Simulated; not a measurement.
**Single-point calculation of C2H6Cl2GaN**

C2H6Cl2GaN, computed with RHF-MP2, frozen core/def2-TZVPP.

The geometry comes from this level: PBE0-D4/def2-TZVP.

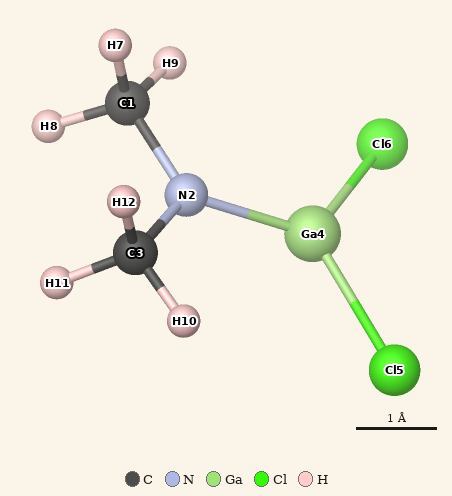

**Figure 1.** The structure (ball-and-stick view, seen at a tilt; atoms are numbered from 1 in the order of the input). Sticks mark near contacts. Bond lengths as drawn: Cl–Ga 2.13 Å, C–H 1.09 to 1.10 Å, C–N 1.44 Å and Ga–N 1.80 Å.

**Summary**

```csv
quantity,value
outcome,converged
total energy,−81016.2756 eV
mean-field energy,−80984.7736 eV
SCF solution under orbital rotations,stable
hardware,"4 threads of AMD EPYC, 15 GiB of memory available, shared host"
wall time,3.3 s (CPU time 12 s)
peak memory,1 GiB
```

**The input**
```yaml
crystal:
  periodic: [false, false, false]
  atoms:
    - {symbol: C, position_ang: [-0.504137, -0.570583, 1.224274]}
    - {symbol: N, position_ang: [-0.000337, 0.000302, -0.000274]}
    - {symbol: C, position_ang: [0.982628, -0.812844, -0.672470]}
    - {symbol: Ga, position_ang: [-0.549730, 1.589408, -0.633976]}
    - {symbol: Cl, position_ang: [0.244090, 2.362250, -2.449839]}
    - {symbol: Cl, position_ang: [-2.004933, 2.728647, 0.419212]}
    - {symbol: H, position_ang: [0.305117, -0.732589, 1.949104]}
    - {symbol: H, position_ang: [-0.984057, -1.541549, 1.041480]}
    - {symbol: H, position_ang: [-1.242007, 0.087825, 1.685483]}
    - {symbol: H, position_ang: [1.324931, -0.330413, -1.589392]}
    - {symbol: H, position_ang: [0.569414, -1.794689, -0.940328]}
    - {symbol: H, position_ang: [1.859012, -0.985754, -0.033273]}
basis:
  gaussian: {orbitals: def2-TZVPP}
correlation: {method: mp2}
```

Launched with:
```bash
dft run in.yaml --threads 4 --pin off --events-out ev --progress --plain --max-ram 11315MiB
```

**Log**
```
Functional definition: HF
  name "HF"
  cite "Fock, Z. Phys. 61, 126 (1930) doi:10.1007/BF01340294"
  parent pbe
  exchange = exact_x
  correlation = 0
1853 factors; integrals over basis functions are off by at most 1.0e-3 eV
mean field evaluation 1: about -80980.8380 eV, gradient 3.8e1 eV
mean field evaluation 2: about -80981.0714 eV, gradient 3.8e1 eV
mean field evaluation 4: about -80984.6996 eV, gradient 5.2e0 eV
mean field evaluation 8: about -80984.7725 eV, gradient 3.0e-1 eV
mean field evaluation 16: about -80984.7736 eV, gradient 2.5e-6 eV
mean field -80984.77364060 eV, -2976.1355378409 hartree, gradient 2.5e-6 eV, S^2 0.000000; 0 other end points of the search recorded, 0 dependent functions left out
22 core orbitals not correlated: weight in the atoms' cores, before any rotation towards them, 1.000 or more for the frozen orbitals, at most 0.000 for the correlated occupied ones
reference -80984.77364060 eV, -2976.1355378409 hartree; 23, 23 occupied and 264, 264 virtual orbitals, 1853 factors
second order -31.50199533 eV of doubles, -0.00000000 eV of singles
Total energy: -81016.27563593 eV, -2977.2932148166 hartree
```
